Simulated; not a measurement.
# AlPO4 (P3_121): P_Al, q = 0

How does the lattice of AlPO4 (P3_121) respond to P_Al at charge 0, and which states lie at the filling edge? The model is a cell of 72 host atoms with 1 Al taken out and 1 P put in.

Main program and level: unnamed code; plane-wave PAW DFT, PBEsol; relaxation and single points of a defect supercell.

## (1) The structure

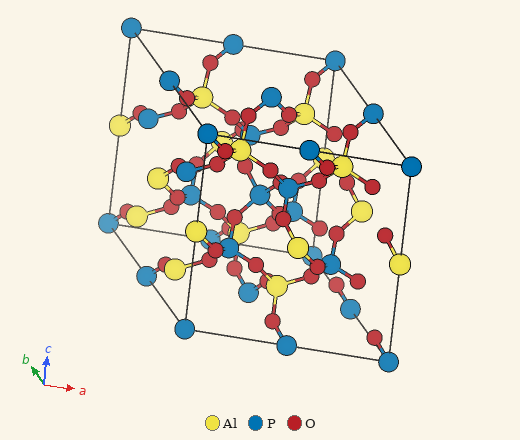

The cell as given, from a free direction (aluminium yellow, phosphorus blue, oxygen red). Bonds to atoms that aren't drawn are left out. Some periodic images of atoms are drawn too.

The cell holds 72 atoms: 11 Al, 13 P and 48 O. Its edges and angles: a = 9.958 Å, b = 9.958 Å, c = 11.022 Å, α = 90.0°, β = 90.0°, γ = 120.0°. It derives from AlPO4 (space group P3_121). Nearest the centre at fractional (0.734, 0.500, 0.333): P55 at 0.00 Å, O52 at 1.74 Å, O67 at 1.74 Å, O65 at 1.75 Å, O44 at 1.75 Å, P41 at 3.11 Å, P60 at 3.11 Å, P23 at 3.11 Å.

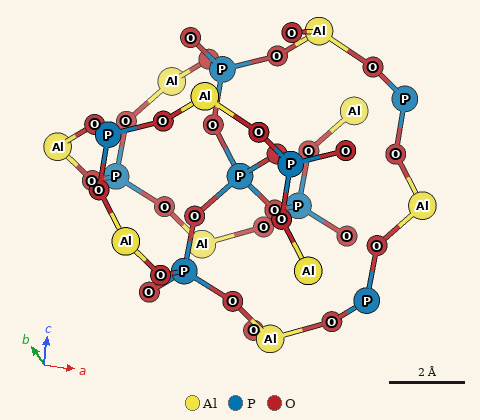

The atoms within 5 Å of the centre.

Known beforehand: the electronic dielectric constant, (2.41, 2.41, 2.45), and the static one, 4.71, from a response run on this crystal (DFPT, PBEsol) at that run's own cell.

The cell's shortest repeat is 10.0 Å.

## (2) Relaxing the atoms, PBEsol

Random displacements of about 0.05 Å break the site symmetry at the start, so that the relaxation can reach a distorted minimum if there is one. Forces are taken at one point at (¼, ¼, ¼).

Contents of q0.relax/input.yaml:

```yaml
crystal:
  lattice:
    - [9.957685, 6.0e-08, 0.0]
    - [-4.97884255, 8.62360814, 0.0]
    - [0.0, 0.0, 11.02217119]
  atoms:
    - { symbol: Al, position: [0.23358586, 0.0, 0.33333333] }
    - { symbol: Al, position: [0.0, 0.23358586, 0.66666667] }
    - { symbol: Al, position: [0.26641414, 0.26641414, 0.0] }
    - { symbol: P, position: [0.23366027, 0.0, 0.83333333] }
    - { symbol: P, position: [0.0, 0.23366027, 0.16666667] }
    - { symbol: P, position: [0.26633973, 0.26633973, 0.5] }
    - { symbol: O, position: [0.12864731, 0.20722959, 0.11620082] }
    - { symbol: O, position: [0.29277041, 0.42141772, 0.44953416] }
    - { symbol: O, position: [0.07858228, 0.37135269, 0.78286749] }
    - { symbol: O, position: [0.42141772, 0.29277041, 0.55046584] }
    - { symbol: O, position: [0.37135269, 0.07858228, 0.21713251] }
    - { symbol: O, position: [0.20722959, 0.12864731, 0.88379918] }
    - { symbol: O, position: [0.20768201, 0.14553231, 0.3975139] }
    - { symbol: O, position: [0.35446769, 0.0621497, 0.73084723] }
    - { symbol: O, position: [0.4378503, 0.29231799, 0.06418056] }
    - { symbol: O, position: [0.0621497, 0.35446769, 0.26915277] }
    - { symbol: O, position: [0.29231799, 0.4378503, 0.93581944] }
    - { symbol: O, position: [0.14553231, 0.20768201, 0.6024861] }
    - { symbol: Al, position: [0.23358586, 0.5, 0.33333333] }
    - { symbol: Al, position: [0.0, 0.73358586, 0.66666667] }
    - { symbol: Al, position: [0.26641414, 0.76641414, 0.0] }
    - { symbol: P, position: [0.23366027, 0.5, 0.83333333] }
    - { symbol: P, position: [0.0, 0.73366027, 0.16666667] }
    - { symbol: P, position: [0.26633973, 0.76633973, 0.5] }
    - { symbol: O, position: [0.12864731, 0.70722959, 0.11620082] }
    - { symbol: O, position: [0.29277041, 0.92141772, 0.44953416] }
    - { symbol: O, position: [0.07858228, 0.87135269, 0.78286749] }
    - { symbol: O, position: [0.42141772, 0.79277041, 0.55046584] }
    - { symbol: O, position: [0.37135269, 0.57858228, 0.21713251] }
    - { symbol: O, position: [0.20722959, 0.62864731, 0.88379918] }
    - { symbol: O, position: [0.20768201, 0.64553231, 0.3975139] }
    - { symbol: O, position: [0.35446769, 0.5621497, 0.73084723] }
    - { symbol: O, position: [0.4378503, 0.79231799, 0.06418056] }
    - { symbol: O, position: [0.0621497, 0.85446769, 0.26915277] }
    - { symbol: O, position: [0.29231799, 0.9378503, 0.93581944] }
    - { symbol: O, position: [0.14553231, 0.70768201, 0.6024861] }
    - { symbol: Al, position: [0.73358586, 0.0, 0.33333333] }
    - { symbol: Al, position: [0.5, 0.23358586, 0.66666667] }
    - { symbol: Al, position: [0.76641414, 0.26641414, 0.0] }
    - { symbol: P, position: [0.73366027, 0.0, 0.83333333] }
    - { symbol: P, position: [0.5, 0.23366027, 0.16666667] }
    - { symbol: P, position: [0.76633973, 0.26633973, 0.5] }
    - { symbol: O, position: [0.62864731, 0.20722959, 0.11620082] }
    - { symbol: O, position: [0.79277041, 0.42141772, 0.44953416] }
    - { symbol: O, position: [0.57858228, 0.37135269, 0.78286749] }
    - { symbol: O, position: [0.92141772, 0.29277041, 0.55046584] }
    - { symbol: O, position: [0.87135269, 0.07858228, 0.21713251] }
    - { symbol: O, position: [0.70722959, 0.12864731, 0.88379918] }
    - { symbol: O, position: [0.70768201, 0.14553231, 0.3975139] }
    - { symbol: O, position: [0.85446769, 0.0621497, 0.73084723] }
    - { symbol: O, position: [0.9378503, 0.29231799, 0.06418056] }
    - { symbol: O, position: [0.5621497, 0.35446769, 0.26915277] }
    - { symbol: O, position: [0.79231799, 0.4378503, 0.93581944] }
    - { symbol: O, position: [0.64553231, 0.20768201, 0.6024861] }
    - { symbol: P, position: [0.73358586, 0.5, 0.33333333] }
    - { symbol: Al, position: [0.5, 0.73358586, 0.66666667] }
    - { symbol: Al, position: [0.76641414, 0.76641414, 0.0] }
    - { symbol: P, position: [0.73366027, 0.5, 0.83333333] }
    - { symbol: P, position: [0.5, 0.73366027, 0.16666667] }
    - { symbol: P, position: [0.76633973, 0.76633973, 0.5] }
    - { symbol: O, position: [0.62864731, 0.70722959, 0.11620082] }
    - { symbol: O, position: [0.79277041, 0.92141772, 0.44953416] }
    - { symbol: O, position: [0.57858228, 0.87135269, 0.78286749] }
    - { symbol: O, position: [0.92141772, 0.79277041, 0.55046584] }
    - { symbol: O, position: [0.87135269, 0.57858228, 0.21713251] }
    - { symbol: O, position: [0.70722959, 0.62864731, 0.88379918] }
    - { symbol: O, position: [0.70768201, 0.64553231, 0.3975139] }
    - { symbol: O, position: [0.85446769, 0.5621497, 0.73084723] }
    - { symbol: O, position: [0.9378503, 0.79231799, 0.06418056] }
    - { symbol: O, position: [0.5621497, 0.85446769, 0.26915277] }
    - { symbol: O, position: [0.79231799, 0.9378503, 0.93581944] }
    - { symbol: O, position: [0.64553231, 0.70768201, 0.6024861] }
  host:
    repeats: [2, 2, 1]
    atoms:
      - { symbol: Al, position: [0.46717172, 0.0, 0.33333333] }
      - { symbol: Al, position: [0.0, 0.46717172, 0.66666667] }
      # ... 16 more atoms of the perfect host
basis:
  ecutwfc: 420
  xc_grid: 2
hamiltonian:
  xc: pbesol
kpoints:
  mp_grid: { grid: [1, 1, 1], shift: [0.25, 0.25, 0.25] }
scf:
  occupations: { method: fixed }
  max_iter: 100
output:
  forces: true
  charged_corrections:
    epsilon: [2.41, 2.41, 2.45]
    static_epsilon: 4.71
    defect_position: [0.733586, 0.5, 0.333333]
relax:
  f_tol: 0.02
  max_steps: 80
  random_displacement: { amplitude: 0.05, seed: 3025 }
checkpoint:
  write: "../q0.relax.run"
  compress: false
  write_wavefunctions: true
  write_every: 100000
```

Started as:

```console
$ dft run input.yaml --threads 4 --pin off --max-ram 7536MiB --backend cpu --events-out ev --progress --plain --runs-dir out
```

Numbers of over 12 decimals in the logs are rounded to 6 here.

What it wrote:

```text
[... repeated set-up lines and file paths are left out, and long positions are rounded to six places ...]
Engine: dft, x86_64-unknown-linux-gnu
Pseudopotentials: kind: paw
Pseudopotential: Al, paw, valence charge 3, recommended cutoff 420 eV (normal), Al.paw
Pseudopotential: P, paw, valence charge 5, recommended cutoff 420 eV (normal), P.paw
Pseudopotential: O, paw, valence charge 6, recommended cutoff 420 eV (normal), O.paw
Functional definition: PBEsol
  exchange = pbesol_x
  correlation = pbesol_c
Crystal: 72 atoms, lattice volume = 946.487 Å³
Basis set: ecut = 420 eV, 18493 PW (Γ), exchange–correlation on 144×144×150 points (8 copies of the dense FFT grid, shifted against one another)
Bands: 265, of which v1, the nominal top of the filled ones, is band 193 counted from 1 (192 counted from 0)
Symmetry: 1 space group operations
k-points: 1
Non-local potential: Al, projectors of the file, l = 0: 2, l = 1: 2, l = 2: 1
Non-local potential: P, projectors of the file, l = 0: 2, l = 1: 2, l = 2: 2
Non-local potential: O, projectors of the file, l = 0: 2, l = 1: 2, l = 2: 1
PAW form: soft (Blöchl's): semilocal exchange-correlation on the pseudo side does not see the compensation charge
PAW frozen core: Al, regenerated for the run's functional, and the local potential with it (the file was generated under x = pbe(κ = 0.804, μ = 0.219515), c = pbe(β = 0.066725))
PAW frozen core: P, regenerated for the run's functional, and the local potential with it (the file was generated under x = pbe(κ = 0.804, μ = 0.219515), c = pbe(β = 0.066725))
PAW frozen core: O, regenerated for the run's functional, and the local potential with it (the file was generated under x = pbe(κ = 0.804, μ = 0.219515), c = pbe(β = 0.066725))
PAW one-centre angular grid: Al, 110 points (default); XC on 64 Gauss nodes
PAW one-centre angular grid: P, 110 points (default); XC on 64 Gauss nodes
PAW one-centre angular grid: O, 110 points (default); XC on 64 Gauss nodes
Initial density: superposition of atomic densities (neutral atoms: chi_scale 0, normalization atom), corrected by the library's trained network
Initial wavefunctions: pseudopotential atomic-orbital guess
Functional: x = pbesol(κ = 0.804, μ = 0.123457), c = pbesol(β = 0.046)
SCF iter   1: F=—  HF=-42371.302284 eV  |F-HF|=—  |Δ(HF+E_count)|=         —  Δρ=1.29e-2  dr2=1.94e0  ethr=1.77e-3  ⟨swp⟩=7.0  Hψ=968  notcnv=0  defer=70
preconditioner: auto → Resta (q_TF=auto, 2.349 Å⁻¹)  ε∞=3.0  [insulator: Δε(μ)=2.301 eV  Ē_g=16.588 eV  n_scr=212 (ndim 8)  ℏωp=23.7 eV  f_vac=0.131  ε∞_Penn≈3.0]
SCF iter   2: F=—  HF=-42370.757580 eV  |F-HF|=—  |Δ(HF+E_count)|=   5.45e-1  Δρ=3.60e-3  dr2=2.11e-1  ethr=5.01e-4  ⟨swp⟩=4.0  Hψ=426  notcnv=0  defer=70
SCF iter   3: F=—  HF=-42370.701860 eV  |F-HF|=—  |Δ(HF+E_count)|=   5.57e-2  Δρ=1.72e-3  dr2=6.49e-2  ethr=5.47e-5  ⟨swp⟩=4.0  Hψ=350  notcnv=0  defer=70
SCF iter   4: F=—  HF=-42370.680045 eV  |F-HF|=—  |Δ(HF+E_count)|=   2.18e-2  Δρ=8.40e-4  dr2=6.98e-3  ethr=1.68e-5  ⟨swp⟩=4.0  Hψ=354  notcnv=0  defer=70
SCF iter   5: F=—  HF=-42370.677705 eV  |F-HF|=—  |Δ(HF+E_count)|=   2.34e-3  Δρ=4.74e-4  dr2=1.76e-3  ethr=1.81e-6  ⟨swp⟩=3.0  Hψ=497  notcnv=0  defer=70
SCF iter   6: F=—  HF=-42370.677503 eV  |F-HF|=—  |Δ(HF+E_count)|=   2.02e-4  Δρ=1.25e-4  dr2=1.36e-4  ethr=4.57e-7  ⟨swp⟩=3.0  Hψ=379  notcnv=0  defer=70
SCF iter   7: F=—  HF=-42370.677564 eV  |F-HF|=—  |Δ(HF+E_count)|=   6.19e-5  Δρ=5.90e-5  dr2=3.02e-5  ethr=3.53e-8  ⟨swp⟩=3.0  Hψ=396  notcnv=0  defer=70
SCF iter   8: F=-42370.677569 eV  HF=-42370.677569 eV  |F-HF|=6.02e-7  |Δ(HF+E_count)|=   4.42e-6  Δρ=2.19e-5  dr2=3.99e-6  ethr=2.59e-9  ⟨swp⟩=6.0  Hψ=933  notcnv=0
SCF 1 converged in 8 iterations: F = -42370.677569 eV  dr2 = 3.99e-6
  greatest PAW one-centre occupation: 0.889 electrons in one spin orbital (limit 2), on the P atom at site 54 (counted from 0), in its partial waves of l = 0
relax step   1: F+E_penalty+E_count = -42370.67756945 eV  Δ(F+E_penalty+E_count) = +0.000e0 eV  max|allowed force component| = 4.482e0 eV/Å  Δτ_max = 0.0000 Å  (8 SCF iters, dr2 threshold 1.00e-5 eV, accepted)
[... the SCF cycles and remarks between the steps are left out from here to the last step ...]
relax step   2: F+E_penalty+E_count = -42372.56342499 eV  Δ(F+E_penalty+E_count) = -1.886e0 eV  max|allowed force component| = 2.939e0 eV/Å  Δτ_max = 0.0714 Å  (6 SCF iters, dr2 threshold 1.00e-4 eV, accepted)
relax step   3: F+E_penalty+E_count = -42373.68863689 eV  Δ(F+E_penalty+E_count) = -1.125e0 eV  max|allowed force component| = 1.065e0 eV/Å  Δτ_max = 0.2000 Å  (7 SCF iters, dr2 threshold 1.00e-4 eV, accepted)
relax step   4: F+E_penalty+E_count = -42373.95916229 eV  Δ(F+E_penalty+E_count) = -2.705e-1 eV  max|allowed force component| = 1.069e0 eV/Å  Δτ_max = 0.2000 Å  (6 SCF iters, dr2 threshold 1.00e-4 eV, accepted)
relax step   5: F+E_penalty+E_count = -42374.27244729 eV  Δ(F+E_penalty+E_count) = -3.133e-1 eV  max|allowed force component| = 5.103e-1 eV/Å  Δτ_max = 0.2000 Å  (6 SCF iters, dr2 threshold 1.00e-4 eV, accepted)
relax step   6: F+E_penalty+E_count = -42374.46225236 eV  Δ(F+E_penalty+E_count) = -1.898e-1 eV  max|allowed force component| = 7.988e-1 eV/Å  Δτ_max = 0.1952 Å  (6 SCF iters, dr2 threshold 5.94e-5 eV, accepted)
relax step   7: F+E_penalty+E_count = -42374.60557514 eV  Δ(F+E_penalty+E_count) = -1.433e-1 eV  max|allowed force component| = 6.988e-1 eV/Å  Δτ_max = 0.0716 Å  (5 SCF iters, dr2 threshold 1.00e-4 eV, accepted)
relax step   8: F+E_penalty+E_count = -42374.87047642 eV  Δ(F+E_penalty+E_count) = -2.649e-1 eV  max|allowed force component| = 4.660e-1 eV/Å  Δτ_max = 0.2000 Å  (6 SCF iters, dr2 threshold 1.00e-4 eV, accepted)
relax step   9: F+E_penalty+E_count = -42375.03740100 eV  Δ(F+E_penalty+E_count) = -1.669e-1 eV  max|allowed force component| = 5.113e-1 eV/Å  Δτ_max = 0.1948 Å  (6 SCF iters, dr2 threshold 9.66e-5 eV, accepted)
relax step  10: F+E_penalty+E_count = -42375.21337125 eV  Δ(F+E_penalty+E_count) = -1.760e-1 eV  max|allowed force component| = 2.859e-1 eV/Å  Δτ_max = 0.2000 Å  (6 SCF iters, dr2 threshold 1.00e-4 eV, accepted)
relax step  11: F+E_penalty+E_count = -42375.28900403 eV  Δ(F+E_penalty+E_count) = -7.563e-2 eV  max|allowed force component| = 4.617e-1 eV/Å  Δτ_max = 0.2000 Å  (7 SCF iters, dr2 threshold 2.56e-5 eV, accepted)
relax step  12: F+E_penalty+E_count = -42375.27342544 eV  Δ(F+E_penalty+E_count) = +1.558e-2 eV  max|allowed force component| = 8.185e-1 eV/Å  Δτ_max = 0.2000 Å  (6 SCF iters, dr2 threshold 6.67e-5 eV, rejected (line search))
relax step  13: F+E_penalty+E_count = -42375.31351589 eV  Δ(F+E_penalty+E_count) = -2.451e-2 eV  max|allowed force component| = 1.628e-1 eV/Å  Δτ_max = 0.0977 Å  (9 SCF iters, accepted)
relax step  14: F+E_penalty+E_count = -42375.32506191 eV  Δ(F+E_penalty+E_count) = -1.155e-2 eV  max|allowed force component| = 5.997e-2 eV/Å  Δτ_max = 0.0914 Å  (7 SCF iters, dr2 threshold 3.30e-6 eV, accepted)
relax step  15: F+E_penalty+E_count = -42375.32627433 eV  Δ(F+E_penalty+E_count) = -1.212e-3 eV  max|allowed force component| = 8.345e-2 eV/Å  Δτ_max = 0.0597 Å  (7 SCF iters, dr2 threshold 4.47e-7 eV, accepted)
relax step  16: F+E_penalty+E_count = -42375.32730822 eV  Δ(F+E_penalty+E_count) = -1.034e-3 eV  max|allowed force component| = 4.395e-2 eV/Å  Δτ_max = 0.0614 Å  (7 SCF iters, dr2 threshold 9.44e-7 eV, accepted)
relax step  17: F+E_penalty+E_count = -42375.32805244 eV  Δ(F+E_penalty+E_count) = -7.442e-4 eV  max|allowed force component| = 8.751e-2 eV/Å  Δτ_max = 0.0375 Å  (7 SCF iters, dr2 threshold 5.36e-7 eV, accepted)
relax step  18: F+E_penalty+E_count = -42375.32892428 eV  Δ(F+E_penalty+E_count) = -8.718e-4 eV  max|allowed force component| = 4.641e-2 eV/Å  Δτ_max = 0.0222 Å  (5 SCF iters, dr2 threshold 2.12e-6 eV, accepted)
relax step  19: F+E_penalty+E_count = -42375.32903855 eV  Δ(F+E_penalty+E_count) = -1.143e-4 eV  max|allowed force component| = 3.472e-2 eV/Å  Δτ_max = 0.0101 Å  (5 SCF iters, dr2 threshold 6.06e-7 eV, accepted)
SCF iter   1: F=—  HF=-42375.330324 eV  |F-HF|=—  |Δ(HF+E_count)|=         —  Δρ=3.67e-4  dr2=6.43e-4  ethr=1.80e-6  ⟨swp⟩=6.0  Hψ=561  notcnv=0  defer=70
SCF iter   2: F=—  HF=-42375.330186 eV  |F-HF|=—  |Δ(HF+E_count)|=   1.38e-4  Δρ=1.95e-4  dr2=1.82e-4  ethr=1.67e-7  ⟨swp⟩=2.0  Hψ=370  notcnv=0  defer=70
SCF iter   3: F=—  HF=-42375.330142 eV  |F-HF|=—  |Δ(HF+E_count)|=   4.37e-5  Δρ=6.52e-5  dr2=2.98e-5  ethr=4.71e-8  ⟨swp⟩=3.0  Hψ=385  notcnv=0  defer=70
SCF iter   4: F=—  HF=-42375.329108 eV  |F-HF|=—  |Δ(HF+E_count)|=   1.03e-3  Δρ=1.48e-5  dr2=1.17e-6  ethr=7.73e-9  ⟨swp⟩=3.0  Hψ=383  notcnv=0  defer=70
SCF iter   5: F=—  HF=-42375.329109 eV  |F-HF|=—  |Δ(HF+E_count)|=   5.01e-7  Δρ=5.11e-6  dr2=2.05e-7  ethr=3.04e-10  ⟨swp⟩=3.0  Hψ=383  notcnv=0  defer=70
SCF iter   6: F=-42375.329109 eV  HF=-42375.329109 eV  |F-HF|=4.28e-9  |Δ(HF+E_count)|=   9.49e-9  Δρ=1.98e-6  dr2=3.19e-8  ethr=2.59e-11  ⟨swp⟩=6.0  Hψ=828  notcnv=0
SCF 20 converged in 6 iterations: F = -42375.329109 eV  dr2 = 3.19e-8
relax step  20: F+E_penalty+E_count = -42375.32910896 eV  Δ(F+E_penalty+E_count) = -7.041e-5 eV  max|allowed force component| = 3.386e-3 eV/Å  Δτ_max = 0.0079 Å  (6 SCF iters, accepted)
NSCF: frozen V_eff on 1 k-points
the band table was solved once a step of the walk had ended and its energy, with any forces and stress, was formed, with the checks that follow a solve (1361 applications of the Hamiltonian). They found nothing against the state; [...]
SCF converged after 6 iterations
Free energy (F): -42375.329109 eV
Harris-Foulkes:  -42375.329109 eV  (|F-HF|=4.28e-9)
Internal energy: -42375.329109 eV  (E = F + TS)
E sigma→0 (E₀):  -42375.329109 eV
Fermi energy:    3.835075 eV
--- Per-component energies (eV) ---
  E_band       = -1878.478283
  E_kinetic    = 9818.577246
  E_local      = -25128.650960  (includes V_loc(G=0)·N_el)
  E_nonlocal   = 2834.170482
  E_hartree    = 9067.312148
  E_xc         = -4753.219296
  E_vxc        = -5634.174264  (∫ρ·V_xc dr)
  E_paw        = -19560.394794  (= ΣΔE_a)
  E_vpaw       = -1903.146097  (= ΣTr[D̂ρ^β])
  E_aug_tail   = 0.121388  (compensation charges beyond the density's cutoff)
  E_ewald      = -14655.748921
  E_core_change = 2.503598  (= ΣΔE_core)
  E_smearing   = -0.000000  (= −TS)
  E_closure    = -0.000000  (closes the sum)
  Σ components = -42375.329109   (vs F -42375.329109, Δ=0.00e0)
--- Forces (eV/Å), atoms counted from 1 ---
  atom   1  Al    -0.00035264     0.00099387     0.00081218
  atom   2  Al    -0.00063972     0.00023720    -0.00094341
  [... 20 atoms left out ...]
  atom  23  P      0.00027739    -0.00001352     0.00062419
  [... 10 atoms left out ...]
  atom  34  O      0.00051025    -0.00025064    -0.00224451
  [... 6 atoms left out ...]
  atom  41  P      0.00035571     0.00112750     0.00003498
  atom  42  P      0.00137690     0.00140556    -0.00053586
  [... 1 atom left out ...]
  atom  44  O      0.00206634    -0.00287690     0.00067304
  [... 7 atoms left out ...]
  atom  52  O      0.00158867    -0.00087807     0.00151859
  [... 2 atoms left out ...]
  atom  55  P     -0.00276192     0.00190083    -0.00211625
  [... 4 atoms left out ...]
  atom  60  P      0.00173344    -0.00113929    -0.00338687
  [... 4 atoms left out ...]
  atom  65  O     -0.00254271    -0.00040679     0.00166413
  [... 1 atom left out ...]
  atom  67  O     -0.00085760     0.00186841     0.00223368
  [... 5 atoms left out ...]
  max |Σ_I F_I| component: 6.90e-5 eV/Å
--- Band table (eV) ---
  k-point 0: bands = ["-18.3421", "-18.1307", "-18.0307", "-17.9873", [... 257 left out ...] "13.3727", "13.4312", "13.4756", "13.5509"]
--- Relaxed structure (20 steps of the walk, 19 accepted, 0 SCFs on fresh bases) ---
  F+E_penalty+E_count = -42375.32910896 eV   max|allowed force component| = 3.386e-3 eV/Å
  atoms:
    - { symbol: Al, position: [0.237684, 0.001825, 0.332077] }
    - { symbol: Al, position: [-0.003581, 0.241772, 0.660150] }
    [... 20 atoms left out ...]
    - { symbol: P, position: [-0.010756, 0.727501, 0.173254] }
    [... 10 atoms left out ...]
    - { symbol: O, position: [0.067450, 0.853359, 0.269122] }
    [... 6 atoms left out ...]
    - { symbol: P, position: [0.506824, 0.215040, 0.154570] }
    - { symbol: P, position: [0.761053, 0.274706, 0.493543] }
    [... 1 atom left out ...]
    - { symbol: O, position: [0.785214, 0.429229, 0.434360] }
    [... 7 atoms left out ...]
    - { symbol: O, position: [0.633586, 0.314027, 0.246343] }
    [... 2 atoms left out ...]
    - { symbol: P, position: [0.706051, 0.497970, 0.330070] }
    [... 4 atoms left out ...]
    - { symbol: P, position: [0.789055, 0.784387, 0.509220] }
    [... 4 atoms left out ...]
    - { symbol: O, position: [0.858977, 0.572609, 0.231484] }
    [... 1 atom left out ...]
    - { symbol: O, position: [0.806843, 0.687888, 0.409711] }
    [... 5 atoms left out ...]
```

The job ended after 2.3 min (4 threads of Intel Xeon 6975P-C (Granite Rapids), shared host; peak memory 1.7 GiB; 8.2 min of CPU time).

[end of part 1 of 2]

[Logs are printed without paths, hosts, clocks, repeated set-up lines and the standing remarks that a program may print on its own settings, such as how far it seeks lower states.]

[Hosts, paths, dates, database ids (printed as entryN), source tags and the programs' standing remarks are cut or masked in the printed files.]

[A defect's name tells the site on which it was built; relaxed atoms can leave that site.]

[For some hosts the program warned that the k-mesh of the response run may be too coarse for force constants and the static dielectric constant; such warnings are not shown here.]
